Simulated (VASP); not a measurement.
# The band structure of GaN, by element

GaN in the hexagonal space group P6₃mc; a = 3.190 Å and c = 5.189 Å. Computed with LDA in VASP (a plane-wave cutoff of 460 eV and 8 × 8 × 4 k-points). The size of the dots shows how much of each state lies on each element, as shares of the weight projected on atoms.

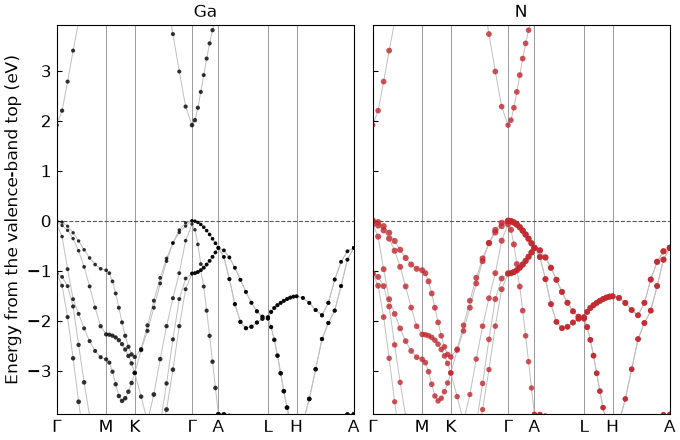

At the valence-band top, at Γ, 78 % of the weight lies on N and 22 % on Ga. At the conduction-band bottom, at Γ, 59 % of the weight lies on N and 41 % on Ga. Both band edges lie at Γ on this path. The gap is 1.91 eV and direct on this path, to within 0.01 eV. LDA as a rule gives too small a gap, so the measured one is probably larger.

The run (VASP, SCF and bands, LDA, GaN, 4 atoms, k-mesh 8×8×4, cutoff 460 eV) took 22 s on 8 MPI ranks of Intel Xeon Platinum 8375C at 2.90GHz (Ice Lake), shared host.
